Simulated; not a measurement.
**C: 7 runs along one coordinate**

System: C (10 atoms in the cell).
Method: DFT PBE, scalar-relativistic, plane waves, PAW, PAW set soft_1, no spin polarisation.

The 7 runs differ only in the geometry, by a strain of the cell at fixed fractional positions. Against run 4, the strain is εzz = η. The structure derives from an entry of the Crystallography Open Database.

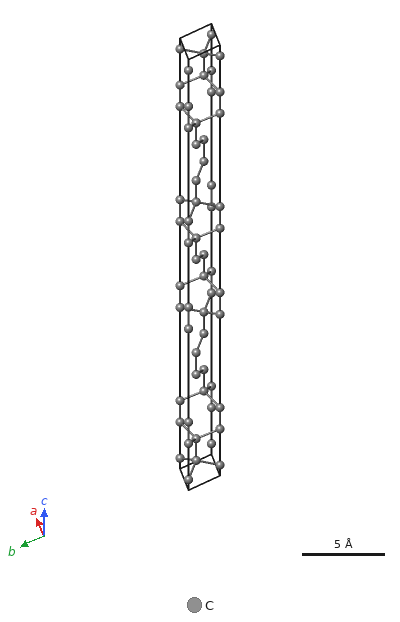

Figure 1. The structure of run 4 (ball-and-stick view of the cell 3 times as large as that of the calculation, set on its symmetry axes, seen at an oblique angle).

## Input of run 4
```yaml
crystal:
  lattice:
    - [1.2976, 0.7491697093, 10.3670139469]
    - [-1.2976, 0.7491697093, 10.3670139469]
    - [0.0, -1.4983394186, 10.3670139469]
  atoms:
    - { symbol: C, position: [0.0248257, 0.0248257, 0.0248257] }
    - { symbol: C, position: [0.9751743, 0.9751743, 0.9751743] }
    - { symbol: C, position: [0.108681065, 0.108681065, 0.108681065] }
    - { symbol: C, position: [0.891318935, 0.891318935, 0.891318935] }
    - { symbol: C, position: [0.1583663742, 0.1583663742, 0.1583663742] }
    - { symbol: C, position: [0.8416336258, 0.8416336258, 0.8416336258] }
    - { symbol: C, position: [0.3748589682, 0.3748589682, 0.3748589682] }
    - { symbol: C, position: [0.6251410318, 0.6251410318, 0.6251410318] }
    - { symbol: C, position: [0.4253192967, 0.4253192967, 0.4253192967] }
    - { symbol: C, position: [0.5746807033, 0.5746807033, 0.5746807033] }
basis:
  ecutwfc: 520.0
kpoints:
  mp_grid: { grid: [12, 12, 12] }
hamiltonian:
  xc: pbe
  pseudopotentials: { kind: paw, paw: { folder: soft_1 } }
scf:
  occupations: { method: gaussian, width: 0.05 }
output:
  forces: true
  stress: true
  eigenvalues: true
```

Command:
```bash
dft run input.yaml --threads 2 --pin off --max-ram 4096MiB --backend cpu --events-out ev --progress --plain --runs-dir out
```

Run 6 differs from it as follows:
```diff
-    - [1.2976, 0.7491697093, 10.3670139469]
-    - [-1.2976, 0.7491697093, 10.3670139469]
-    - [0.0, -1.4983394186, 10.3670139469]
+    - [1.2976, 0.7491697093, 10.9199333333]
+    - [-1.2976, 0.7491697093, 10.9199333333]
+    - [0.0, -1.4983394186, 10.9199333333]
```

## Results, with one run withheld

```tsv
run	strain parameter η (%)	free energy per atom, from the lowest run given (meV)	pressure (GPa)	gap on the mesh (eV)
1	−7.9999	163.58	19.49	3.00
2	−5.3334	66.17	2.58	3.41
3	−2.6666	14.35	−11.23	3.77
4	0.0000	0.00	−22.47	4.07
5	2.6667	16.37	−31.57	4.25
6	5.3334	?	?	?
7	7.9999	119.87	−44.72	4.03
```

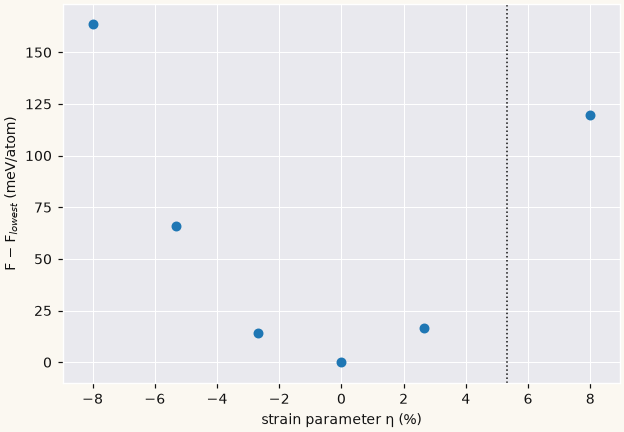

Figure 2. Free energy per atom of the runs given; the dotted line marks run 6.

Fit the runs given and predict run 6.

A cubic polynomial in the coordinate, fitted to the 6 runs given, misses them by at most 0.43 meV per atom. With x = η + 0.8889, it reads F = 0.65775 − 3.197 x + 2.3686 x² − 0.056339 x³ (meV per atom). At run 6 it gives 58.90 meV per atom, and the run itself gives 57.88. The fit has its minimum at η = −0.1969 %. So low a polynomial doesn't follow these energies more closely. The gap on the mesh lies between 3.00 eV (run 1) and 4.31 eV (run 6); run 6 has 4.31 eV. These are gaps of this functional on this mesh, which can miss the band edges; they aren't the measured gap.

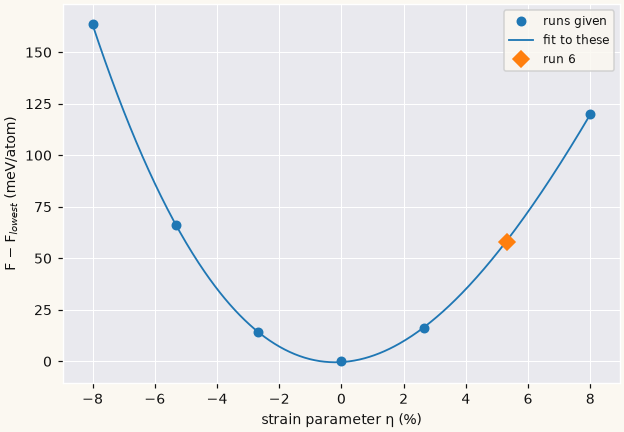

Figure 3. The fit and the withheld run.

## Output, shortened to warnings, some set-up lines, iterations and results (run 6)
```
Basis set: ecut = 520 eV, 1727 PW (Γ), FFT grids on a1−a3, a2−a3, a3, exchange–correlation on 40×40×180 points (8 copies of the dense FFT grid, shifted against one another)
Symmetry: 12 space group operations
k-points: 189 of 1728
Initial density: superposition of atomic densities (chi_scale 0.1, normalization cell)
[...]
SCF iter   1: F=—  HF=-2508.974995 eV  |F-HF|=—  |Δ(HF+E_count)|=         —  Δρ=1.14e-1  dr2=5.87e0  ethr=3.10e-3  ⟨swp⟩=6.2  Hψ=25363  notcnv=0  defer=39
SCF iter   2: F=—  HF=-2507.278322 eV  |F-HF|=—  |Δ(HF+E_count)|=    1.70e0  Δρ=4.91e-2  dr2=9.79e-1  ethr=3.10e-3  ⟨swp⟩=2.2  Hψ=12262  notcnv=0  defer=702
SCF iter   3: F=—  HF=-2507.063998 eV  |F-HF|=—  |Δ(HF+E_count)|=   2.14e-1  Δρ=4.19e-3  dr2=4.21e-3  ethr=2.45e-3  ⟨swp⟩=3.0  Hψ=9936  notcnv=0  defer=702
SCF iter   4: F=—  HF=-2507.066120 eV  |F-HF|=—  |Δ(HF+E_count)|=   2.12e-3  Δρ=4.68e-4  dr2=2.98e-4  ethr=1.05e-5  ⟨swp⟩=2.8  Hψ=9691  notcnv=0  defer=513
SCF iter   5: F=—  HF=-2507.066051 eV  |F-HF|=—  |Δ(HF+E_count)|=   6.88e-5  Δρ=1.62e-4  dr2=8.00e-6  ethr=7.45e-7  ⟨swp⟩=2.0  Hψ=7483  notcnv=0  defer=513
SCF iter   6: F=—  HF=-2507.066027 eV  |F-HF|=—  |Δ(HF+E_count)|=   2.42e-5  Δρ=3.96e-5  dr2=3.17e-7  ethr=2.00e-8  ⟨swp⟩=2.0  Hψ=9104  notcnv=0  defer=513
SCF iter   7: F=-2507.066027 eV  HF=-2507.066027 eV  |F-HF|=1.11e-8  |Δ(HF+E_count)|=   7.37e-7  Δρ=5.01e-6  dr2=1.89e-8  ethr=2.50e-10  ⟨swp⟩=10.9  Hψ=27429  notcnv=0
SCF 1 converged in 7 iterations: F = -2507.066027 eV  dr2 = 1.89e-8
SCF converged after 7 iterations
Free energy (F): -2507.066027 eV
Harris-Foulkes:  -2507.066027 eV  (|F-HF|=1.11e-8)
Internal energy: -2507.066027 eV  (E = F + TS)
E sigma→0 (E₀):  -2507.066027 eV
Fermi energy:    13.571955 eV
--- Per-component energies (eV) ---
  E_band       = 121.582254
  E_kinetic    = 860.799072
  E_local      = -599.419813  (includes V_loc(G=0)·N_el)
  E_nonlocal   = 225.982075
  E_hartree    = 141.826764
  E_xc         = -467.275546
  E_vxc        = -576.313683  (∫ρ·V_xc dr)
  E_paw        = -996.417818  (= ΣΔE_a)
  E_vpaw       = -73.118579  (= ΣTr[D̂ρ^β])
  E_aug_tail   = 0.000004  (compensation charges beyond the density's cutoff)
  E_ewald      = -1672.560766
  E_smearing   = -0.000000  (= −TS)
  E_closure    = 0.000000  (closes the sum)
  Σ components = -2507.066027   (vs F -2507.066027, Δ=0.00e0)
--- Forces (eV/Å), atoms counted from 1 ---
  atom   1  C      0.00000000     0.00000000     0.15421761
  atom   2  C      0.00000000    -0.00000000    -0.15421761
  atom   3  C      0.00000000     0.00000000    -0.16011773
  atom   4  C      0.00000000    -0.00000000     0.16011773
  atom   5  C      0.00000000    -0.00000000     0.10371721
  atom   6  C      0.00000000     0.00000000    -0.10371721
  atom   7  C      0.00000000    -0.00000000    -0.18308703
  atom   8  C      0.00000000     0.00000000     0.18308703
  atom   9  C      0.00000000    -0.00000000     0.17928248
  atom  10  C      0.00000000     0.00000000    -0.17928248
  max |Σ_I F_I| component: 1.85e-17 eV/Å
--- Stress (GPa, compression-positive) ---
      -32.278190       0.000000       0.000000
        0.000000     -32.278190      -0.000000
        0.000000      -0.000000     -52.116719
  P = ⅓ Tr σ = -38.8910 GPa (-388.910 kbar)
```

Run times: 7 timed runs behind this (PBE single point; inputs of 10 atoms) took 22 to 26 s of wall time each (median 24 s), on 2 threads of Arm Neoverse N1. The hosts were shared, so the times are rough. The program was a development build.
